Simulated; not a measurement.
# Cooling As2Se3 (160 atoms) from the melt by DFT dynamics

What local order forms when As2Se3 (160 atoms) is quenched by DFT dynamics?

Program: an electronic-structure code. Level of theory: Kohn-Sham DFT, PBE+D3(BJ), PAW (set soft_2, large core), plane waves. Results are calculated unless marked as measured.

**What experiment says.** Bulk As2Se3 glass quenched from the melt was measured by anomalous x-ray scattering near the As and Se K edges and modelled by reverse Monte Carlo to find the As-Se bond length (“Does the 8-N bonding rule break down in As2Se3 glass?”, 2013, arxiv:1305.2559): nearest As–Se distance 2.37 Å; number of As about As 0.73; number of Se about As 2.53; number of As about Se 1.69.

## 1. The starting structure

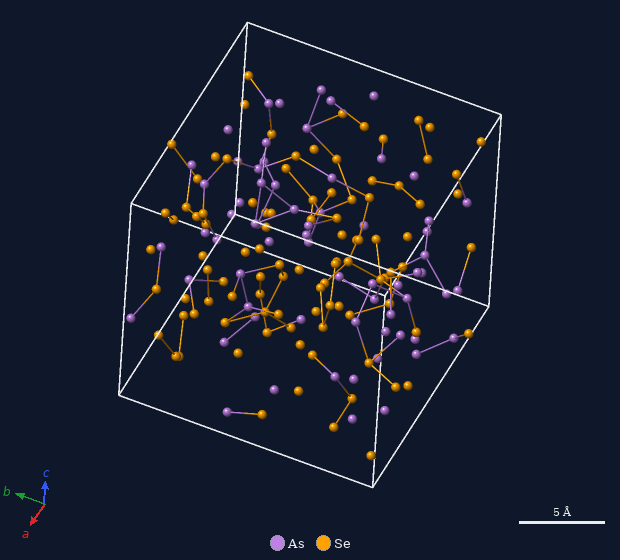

The starting structure, seen from a free direction (arsenic purple, selenium orange). Bonds to atoms that aren't drawn are left out. Some periodic images of atoms are drawn too.

The cell holds 160 atoms: 64 As and 96 Se. Cell: a = 16.465 Å, b = 16.465 Å, c = 16.465 Å, α = 90.0°, β = 90.0°, γ = 90.0°. 160 atoms (64 As, 96 Se) packed at random in a cube at 4.6 g/cm³ and pushed apart as soft spheres; a start for melting by ab initio MD, not an equilibrated structure.

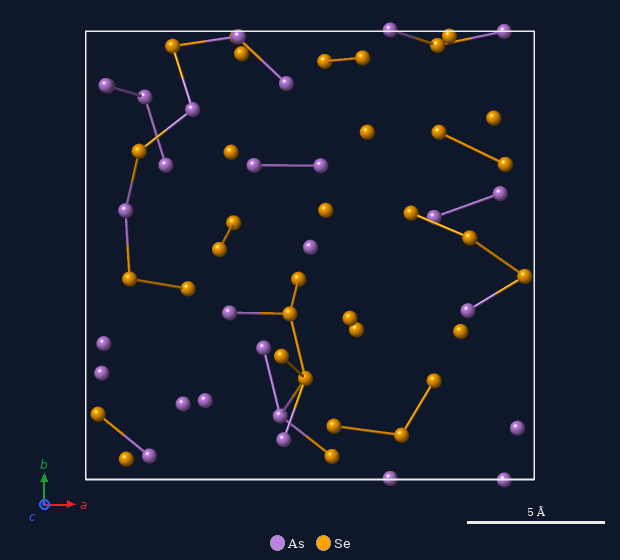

A slice 6 Å thick through the middle of the cell. Bonds to atoms that aren't drawn are left out.

Before any run, some limits are plain. Only the Γ point is sampled, in a cell whose shortest periodic width is 16 Å.

## 2. Single point at the start

The forces at the start show how far the geometry lies from a minimum of this functional.

Input file input.yaml:

```yaml
crystal:
  lattice:
    - [16.4652, 0.0, 0.0]
    - [0.0, 16.4652, 0.0]
    - [0.0, 0.0, 16.4652]
  atoms:
    - { symbol: As, position: [0.1186, 0.11783, 0.12051] }
    - { symbol: As, position: [0.27397, 0.01626, 0.08532] }
    - { symbol: As, position: [0.08912, 0.5994, 0.46491] }
    - { symbol: As, position: [0.19663, 0.04413, 0.24693] }
    - { symbol: As, position: [0.23839, 0.82474, 0.54493] }
    - { symbol: As, position: [0.32078, 0.37135, 0.54566] }
    - { symbol: As, position: [0.53237, 0.45764, 0.77112] }
    - { symbol: As, position: [0.79195, 0.54238, 0.82467] }
    - { symbol: As, position: [0.03696, 0.64388, 0.79685] }
    - { symbol: As, position: [0.04035, 0.30289, 0.57229] }
    - { symbol: As, position: [0.92422, 0.6373, 0.37886] }
    - { symbol: As, position: [0.99633, 0.57947, 0.11108] }
    - { symbol: As, position: [0.2643, 0.81274, 0.2894] }
    - { symbol: As, position: [0.9954, 0.70936, 0.98298] }
    - { symbol: As, position: [0.43958, 0.15555, 0.19051] }
    - { symbol: As, position: [0.94025, 0.0634, 0.89442] }
    - { symbol: As, position: [0.03574, 0.23691, 0.36538] }
    - { symbol: As, position: [0.95787, 0.41943, 0.26776] }
    - { symbol: As, position: [0.0975, 0.67422, 0.18907] }
    - { symbol: As, position: [0.39685, 0.29301, 0.35212] }
    - { symbol: As, position: [0.9175, 0.02154, 0.72478] }
    - { symbol: As, position: [0.777, 0.58446, 0.39782] }
    - { symbol: As, position: [0.34086, 0.98766, 0.48406] }
    - { symbol: As, position: [0.44163, 0.08859, 0.54946] }
    - { symbol: As, position: [0.30106, 0.62316, 0.9128] }
    - { symbol: As, position: [0.54262, 0.95996, 0.78766] }
    - { symbol: As, position: [0.50123, 0.51772, 0.59668] }
    - { symbol: As, position: [0.44747, 0.88283, 0.34584] }
    - { symbol: As, position: [0.41856, 0.73257, 0.79664] }
    - { symbol: As, position: [0.52419, 0.69941, 0.58734] }
    - { symbol: As, position: [0.96268, 0.11424, 0.47424] }
    - { symbol: As, position: [0.06909, 0.23079, 0.22061] }
    [... 122 atom lines left out ...]
    - { symbol: Se, position: [0.53303, 0.93222, 0.52359] }
    - { symbol: Se, position: [0.93567, 0.70252, 0.57168] }
    - { symbol: Se, position: [0.32988, 0.57218, 0.4885] }
    - { symbol: Se, position: [0.06662, 0.95508, 0.80571] }
    - { symbol: Se, position: [0.13431, 0.2168, 0.78931] }
    - { symbol: Se, position: [0.90985, 0.80581, 0.42395] }
kpoints:
  mp_grid: { grid: [1, 1, 1] }
hamiltonian:
  xc: pbe
  pseudopotentials: { kind: paw, core: large }
  dispersion: d3bj
scf:
  occupations: { method: fermi_dirac, width: 0.138 }
output:
  forces: true
```

Command:

```sh
$ dft run input.yaml --threads 32 --pin off --max-ram 92160MiB --backend cuda --events-out ev --progress --plain --runs-dir out --max-vram 78GiB
```

Numbers of over 12 decimals in the logs are rounded to 6 here.

The program printed:

```text
band count auto-derived: 946 (N_el = 1536.0; filled up to band 768; 928 by the electrons, moments and atoms)
Engine: dft, aarch64-unknown-linux-gnu
Pseudopotentials: kind: paw
Pseudopotential: As, paw, valence charge 15, recommended cutoff 420 eV (normal), As.paw
Pseudopotential: Se, paw, valence charge 6, recommended cutoff 420 eV (normal), Se.paw#standard-large-core
[... 5 lines on functional and potentials left out ...]
device memory: the entry about to start is reckoned to put 11.7 GiB on a device that reports 178.6 GiB free (of which the cap on the GPU budget leaves the run 78.0 GiB)
GPU FFT provider: cuFFT
GPU libraries: cuBLAS 13.8.1, cuFFT 12.4.0, cuSOLVER 12.3.2
GPU matrix products: emulated (plane waves: as basis.precision tells), large ones in fixed point in workspaces of 1.00 GiB
Crystal: 160 atoms, lattice volume = 4463.762 Å³
Basis set: ecut = 420 eV, 87391 PW (Γ), exchange–correlation on 240×240×240 points (8 copies of the dense FFT grid, shifted against one another)
Bands: 946, of which v1, the nominal top of the filled ones, is band 768 counted from 1 (767 counted from 0)
Symmetry: 1 space group operations
Space group: P1 (ITA 1), of the structure as read, at distance tolerance 1.6e-4 Å
k-points: 1
[... 5 lines on functional and potentials left out ...]
Initial density: superposition of atomic densities (chi_scale 0.1, normalization cell, long waves kept (reshape's long-wave potential 0.99 eV rms))
Initial wavefunctions: pseudopotential atomic-orbital guess
GPU buffer pool allocated for 1728000 grid points (all kernels)
GPU transforms: local potential and band sums: pruned to the plane-wave sphere, on 120×120×120
Functional: x = pbe(κ = 0.804, μ = 0.219515), c = pbe(β = 0.066725)
SCF iter   1: F=—  HF=-558362.609993 eV  |F-HF|=—  |Δ(HF+E_count)|=         —  Δρ=5.01e-2  dr2=2.20e3  ethr=3.10e-3  ⟨swp⟩=8.0  Hψ=4233  notcnv=0
preconditioner: auto → LDOS  [metal: Δε(μ)=0.026 eV  Ē_g=7.725 eV  σ=0.138 eV  W_gap=0.05  n_scr=894 (ndim 8)  ℏωp=16.6 eV  f_vac=0.030  D(μ)=117.25/eV (n_scr^D=750)  β→1.0]
SCF iter   2: F=—  HF=-558279.590435 eV  |F-HF|=—  |Δ(HF+E_count)|=    8.30e1  Δρ=2.52e-2  dr2=1.75e2  ethr=3.10e-3  ⟨swp⟩=5.0  Hψ=2118  notcnv=0
SCF iter   3: F=—  HF=-558267.753573 eV  |F-HF|=—  |Δ(HF+E_count)|=    1.18e1  Δρ=6.45e-3  dr2=7.24e0  ethr=3.10e-3  ⟨swp⟩=3.0  Hψ=1688  notcnv=0
SCF iter   4: F=—  HF=-558266.833214 eV  |F-HF|=—  |Δ(HF+E_count)|=   9.20e-1  Δρ=1.76e-3  dr2=3.80e-1  ethr=4.71e-4  ⟨swp⟩=4.0  Hψ=2270  notcnv=0
SCF iter   5: F=—  HF=-558266.791755 eV  |F-HF|=—  |Δ(HF+E_count)|=   4.15e-2  Δρ=5.69e-4  dr2=4.67e-2  ethr=2.47e-5  ⟨swp⟩=2.0  Hψ=1315  notcnv=0
SCF iter   6: F=—  HF=-558266.790711 eV  |F-HF|=—  |Δ(HF+E_count)|=   1.04e-3  Δρ=1.86e-4  dr2=4.43e-3  ethr=3.04e-6  ⟨swp⟩=3.0  Hψ=1356  notcnv=0
SCF iter   7: F=—  HF=-558266.789843 eV  |F-HF|=—  |Δ(HF+E_count)|=   8.68e-4  Δρ=6.16e-5  dr2=4.79e-4  ethr=2.89e-7  ⟨swp⟩=2.0  Hψ=1361  notcnv=0
SCF iter   8: F=—  HF=-558266.791162 eV  |F-HF|=—  |Δ(HF+E_count)|=   1.32e-3  Δρ=1.99e-5  dr2=4.92e-5  ethr=3.12e-8  ⟨swp⟩=3.0  Hψ=1605  notcnv=0
SCF iter   9: F=—  HF=-558266.791162 eV  |F-HF|=—  |Δ(HF+E_count)|=   6.58e-7  Δρ=5.91e-6  dr2=4.01e-6  ethr=3.20e-9  ⟨swp⟩=3.0  Hψ=1746  notcnv=0
SCF iter  10: F=-558266.791162 eV  HF=-558266.791163 eV  |F-HF|=1.77e-7  |Δ(HF+E_count)|=   3.02e-7  Δρ=1.92e-6  dr2=3.86e-7  ethr=6.51e-11  ⟨swp⟩=5.0  Hψ=3177  notcnv=0
SCF 1 converged in 10 iterations: F = -558266.791162 eV  dr2 = 3.86e-7
  greatest PAW one-centre occupation: 0.999 electrons in one spin orbital (limit 2), on the As atom at site 22 (counted from 0), in its partial waves of l = 2
SCF converged after 10 iterations
Free energy (F): -558266.791162 eV
Harris-Foulkes:  -558266.791163 eV  (|F-HF|=1.77e-7)
Internal energy: -558259.178901 eV  (E = F + TS)
E sigma→0 (E₀):  -558262.985032 eV
Entropy (-TS):   -7.612261 eV (-47.577 meV/atom)
Fermi energy:    5.498309 eV
--- Per-component energies (eV) ---
  E_band       = -19981.249537
  E_kinetic    = 15786.125392
  E_local      = -182826.533281  (includes V_loc(G=0)·N_el)
  E_nonlocal   = -37709.710046
  E_hartree    = 91634.480079
  E_xc         = -23039.424360
  E_vxc        = -12515.136648  (∫ρ·V_xc dr)
  E_paw        = -329114.021771  (= ΣΔE_a)
  E_vpaw       = 14015.068655  (= ΣTr[D̂ρ^β])
  E_aug_tail   = 0.000501  (compensation charges beyond the density's cutoff)
  E_ewald      = -92939.844378
  E_disp       = -50.251038  (pairwise vdW)
  E_smearing   = -7.612261  (= −TS)
  E_closure    = -0.000000  (closes the sum)
  Σ components = -558266.791162   (vs F -558266.791162, Δ=0.00e0)
--- Forces (eV/Å), atoms counted from 1 ---
[... 160 lines of forces left out ...]
  max |Σ_I F_I| component: 7.92e-5 eV/Å
```

The job ended after 2.2 s (1 × NVIDIA GB200 with 32 threads of Arm Neoverse V2, shared host; peak memory 1.6 GiB).

The column dr2 measures how far the density is from self-consistency, as an energy; F and HF (Harris–Foulkes) agree once it is small.

That memory is the host's; the program planned up to 11.7 GiB on the GPU. Forces of this run were stored rounded, and per-atom blocks of the log weren't kept.

The program notes that potentials were chosen by core size.

Read from the output:

- free energy: -558266.7912 eV
- free energy per atom: -3489.1674 eV/atom
- SCF cycles: 10
- r.m.s. force component: 0.5837 eV/Å
- longest force: 2.606 eV/Å
- Fermi energy: 5.498 eV

The r.m.s. force component of 0.58 eV/Å sets the starting point.

Length of the force by element:

```csv
element,coordination,atoms,mean length of the force (eV/Å),spread,least,most
As,all,64,0.852,0.351,0.197,1.66
Se,all,96,0.959,0.467,0.135,2.61
```

## 3. Melting at 1600 K

The random start is held at a high temperature, to make it forget its packing.

Changes to input.yaml since step 2:

```diff
@@ -17 +17,8 @@
   forces: true
+md:
+  timestep: 3
+  n_steps: 240
+  ensemble: nvt_langevin
+  temperature: 1600
+  initial_velocities: maxwell_boltzmann
+  seed: 8467
```

The program printed:

```text
Warning: md: disabling space-group detection — thermal motion breaks the input geometry's symmetry, so no spatial operation reduces the k-mesh or symmetrises the density; time reversal is kept, so that k and −k are solved as one point where they differ and the mesh holds both, and exact exchange and, on two spinor components, a DFT+U term hold to it where the run has them: [...]
[...]
Crystal: 160 atoms, lattice volume = 4463.762 Å³
Basis set: ecut = 420 eV, 87391 PW (Γ), exchange–correlation on 240×240×240 points (8 copies of the dense FFT grid, shifted against one another)
Bands: 946, of which v1, the nominal top of the filled ones, is band 768 counted from 1 (767 counted from 0)
Symmetry: 1 space group operations
k-points: 1
[...]
SCF iter   1: F=—  HF=-558362.610126 eV  |F-HF|=—  |Δ(HF+E_count)|=         —  Δρ=5.01e-2  dr2=2.20e3  ethr=3.10e-3  ⟨swp⟩=8.0  Hψ=4233  notcnv=0
[...]
SCF iter   2: F=—  HF=-558279.590580 eV  |F-HF|=—  |Δ(HF+E_count)|=    8.30e1  Δρ=2.52e-2  dr2=1.75e2  ethr=3.10e-3  ⟨swp⟩=5.0  Hψ=2118  notcnv=0
[...]
SCF iter  11: F=-558266.791163 eV  HF=-558266.791163 eV  |F-HF|=1.54e-8  |Δ(HF+E_count)|=   8.34e-8  Δρ=5.20e-7  dr2=2.37e-8  ethr=6.51e-12  ⟨swp⟩=5.0  Hψ=3124  notcnv=0
SCF 1 converged in 11 iterations: F = -558266.791163 eV  dr2 = 2.37e-8
[...]
md step     0: t =     0.00 fs  T =  1590.0 K  F+E_penalty+E_count = -558266.79116271 eV  E_kin = 32.883744 eV  (11 SCF iters)
[... from here on, the SCF cycles and remarks between the steps are left out ...]
md step    12: t =    36.00 fs  T =  1917.2 K  F+E_penalty+E_count = -558274.31190840 eV  E_kin = 39.650500 eV  (6 SCF iters)
md step    27: t =    81.00 fs  T =  1918.8 K  F+E_penalty+E_count = -558285.19136223 eV  E_kin = 39.683640 eV  (7 SCF iters)
md step    42: t =   126.00 fs  T =  1732.6 K  F+E_penalty+E_count = -558290.83496761 eV  E_kin = 35.833321 eV  (6 SCF iters)
md step    57: t =   171.00 fs  T =  1523.2 K  F+E_penalty+E_count = -558293.02325765 eV  E_kin = 31.501507 eV  (6 SCF iters)
md step    72: t =   216.00 fs  T =  1755.8 K  F+E_penalty+E_count = -558295.75217339 eV  E_kin = 36.312251 eV  (6 SCF iters)
md step    87: t =   261.00 fs  T =  1663.5 K  F+E_penalty+E_count = -558295.62781755 eV  E_kin = 34.404434 eV  (6 SCF iters)
md step   102: t =   306.00 fs  T =  1609.5 K  F+E_penalty+E_count = -558296.60058505 eV  E_kin = 33.286969 eV  (6 SCF iters)
md step   117: t =   351.00 fs  T =  1715.4 K  F+E_penalty+E_count = -558296.76856544 eV  E_kin = 35.476907 eV  (6 SCF iters)
md step   132: t =   396.00 fs  T =  1740.0 K  F+E_penalty+E_count = -558295.01605731 eV  E_kin = 35.986854 eV  (6 SCF iters)
md step   147: t =   441.00 fs  T =  1653.9 K  F+E_penalty+E_count = -558295.02281245 eV  E_kin = 34.204791 eV  (6 SCF iters)
md step   162: t =   486.00 fs  T =  1595.4 K  F+E_penalty+E_count = -558294.69968071 eV  E_kin = 32.996302 eV  (6 SCF iters)
md step   177: t =   531.00 fs  T =  1459.0 K  F+E_penalty+E_count = -558296.68522351 eV  E_kin = 30.174085 eV  (6 SCF iters)
md step   180: t =   540.00 fs  T =  1452.4 K  F+E_penalty+E_count = -558297.24851624 eV  E_kin = 30.037480 eV  (8 SCF iters)
md step   183: t =   549.00 fs  T =  1523.6 K  F+E_penalty+E_count = -558298.06261089 eV  E_kin = 31.510717 eV  (6 SCF iters)
md step   186: t =   558.00 fs  T =  1580.6 K  F+E_penalty+E_count = -558298.57155063 eV  E_kin = 32.689025 eV  (6 SCF iters)
md step   189: t =   567.00 fs  T =  1645.7 K  F+E_penalty+E_count = -558298.48958068 eV  E_kin = 34.036137 eV  (7 SCF iters)
md step   192: t =   576.00 fs  T =  1641.5 K  F+E_penalty+E_count = -558298.27973047 eV  E_kin = 33.948471 eV  (6 SCF iters)
md step   195: t =   585.00 fs  T =  1679.1 K  F+E_penalty+E_count = -558298.18409531 eV  E_kin = 34.726600 eV  (6 SCF iters)
md step   198: t =   594.00 fs  T =  1709.8 K  F+E_penalty+E_count = -558298.40516665 eV  E_kin = 35.361735 eV  (6 SCF iters)
md step   201: t =   603.00 fs  T =  1673.0 K  F+E_penalty+E_count = -558298.56190828 eV  E_kin = 34.599843 eV  (6 SCF iters)
md step   204: t =   612.00 fs  T =  1714.5 K  F+E_penalty+E_count = -558298.63393957 eV  E_kin = 35.458969 eV  (6 SCF iters)
md step   207: t =   621.00 fs  T =  1693.1 K  F+E_penalty+E_count = -558298.48650161 eV  E_kin = 35.015870 eV  (7 SCF iters)
md step   210: t =   630.00 fs  T =  1703.9 K  F+E_penalty+E_count = -558298.60870989 eV  E_kin = 35.240037 eV  (8 SCF iters)
[...]
md step   222: t =   666.00 fs  T =  1518.3 K  F+E_penalty+E_count = -558300.39333483 eV  E_kin = 31.401216 eV  (6 SCF iters)
md step   225: t =   675.00 fs  T =  1536.8 K  F+E_penalty+E_count = -558300.84312429 eV  E_kin = 31.784494 eV  (6 SCF iters)
md step   228: t =   684.00 fs  T =  1513.0 K  F+E_penalty+E_count = -558301.47086121 eV  E_kin = 31.292240 eV  (6 SCF iters)
md step   231: t =   693.00 fs  T =  1619.4 K  F+E_penalty+E_count = -558302.35920966 eV  E_kin = 33.491446 eV  (7 SCF iters)
md step   234: t =   702.00 fs  T =  1649.3 K  F+E_penalty+E_count = -558302.90501904 eV  E_kin = 34.109277 eV  (6 SCF iters)
md step   237: t =   711.00 fs  T =  1549.9 K  F+E_penalty+E_count = -558302.62959431 eV  E_kin = 32.054958 eV  (6 SCF iters)
md step   239: t =   717.00 fs  T =  1563.4 K  F+E_penalty+E_count = -558302.29604585 eV  E_kin = 32.333829 eV  (6 SCF iters)
md step   240: t =   720.00 fs  T =  1536.3 K  F+E_penalty+E_count = -558302.14795056 eV  E_kin = 31.772226 eV  (8 SCF iters)
SCF converged after 8 iterations
Free energy (F): -558302.147951 eV
[...]
Internal energy: -558296.685196 eV  (E = F + TS)
E sigma→0 (E₀):  -558299.416573 eV
Entropy (-TS):   -5.462754 eV (-34.142 meV/atom)
Fermi energy:    5.536181 eV
[...]
--- Forces (eV/Å), atoms counted from 1 ---
[... 160 lines of forces left out ...]
  max |Σ_I F_I| component: 5.50e-5 eV/Å
--- MD trajectory: 240 steps, t = 0.0 → 720.0 fs ---
  final state: T = 1536.3 K   F+E_penalty+E_count = -558302.14795056 eV   E_kin = 31.772226 eV
```

Wall time 5.5 min (1 × NVIDIA GB200 with 32 threads); peak memory 1.9 GiB; 16 min of CPU time.

That memory is the host's.

The program notes that it switched symmetry off.

Rows from the run:

```csv
time (fs),T (K),potential (meV/atom)
0.0,1590,0.0
45.0,1985,-65.7
99.0,1896,-137.7
144.0,1701,-156.1
189.0,1632,-172.2
243.0,1636,-172.8
288.0,1547,-181.6
333.0,1822,-192.5
387.0,1673,-176.3
432.0,1711,-177.4
477.0,1707,-173.2
531.0,1459,-186.8
576.0,1641,-196.8
621.0,1693,-198.1
675.0,1537,-212.8
720.0,1536,-221.0
```

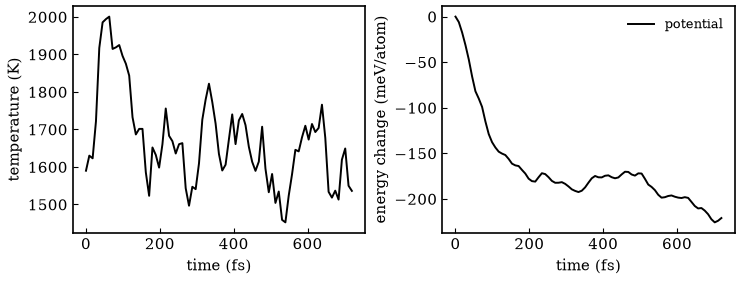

Temperature and energies against time.

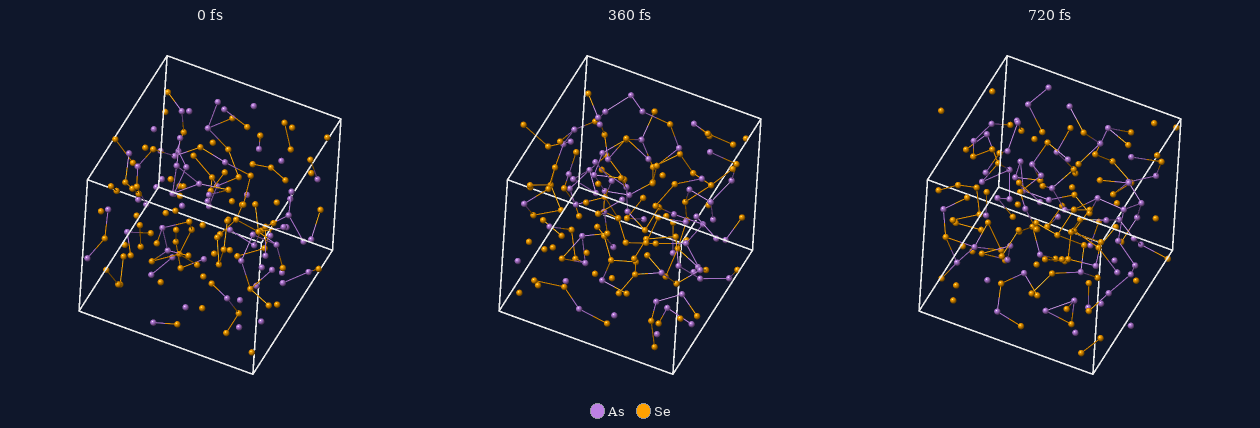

3 frames of the run. Bonds to atoms that aren't drawn are left out.

Mean square displacement from the first frame to the last: As 2.6 Å², Se 2.7 Å².

Mean square displacement against time lag:

```csv
time lag (fs),As (Å²),Se (Å²)
3,4.8e-4,4.8e-4
45,0.0877,0.0892
75,0.198,0.208
120,0.370,0.410
165,0.528,0.613
195,0.630,0.745
240,0.791,0.934
285,0.959,1.12
315,1.07,1.24
360,1.24,1.42
```

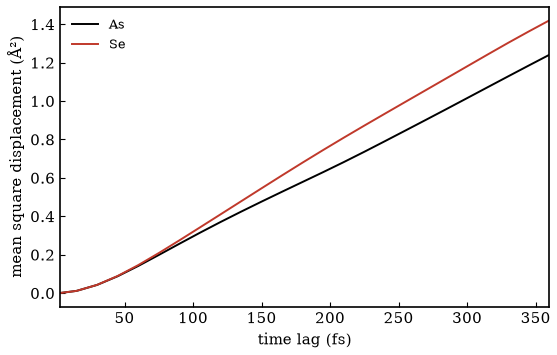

Mean square displacement against time lag.

Over the second half of 720 fs the temperature averages 1623 K with swings of 81 K r.m.s. From first frame to last Se has the largest mean square displacement, 2.7 Å² at the end; the farthest move is 3.66 Å. By the end of the lags followed (0.36 ps), the least mobile element has a mean square displacement of 1.2 Å², too little over such short lags to show that the memory of the start is lost. The run spans 0.72 ps, too short for its means to be equilibrium values.

(Continued in part 2 of 4.)

[Logs are printed without paths, hosts, clocks, repeated set-up lines and the standing remarks that a program may print on its own settings, such as how far it seeks lower states.]

[Hosts, paths, dates, database ids (printed as entryN), source tags and the programs' standing remarks are cut or masked in the printed files.]
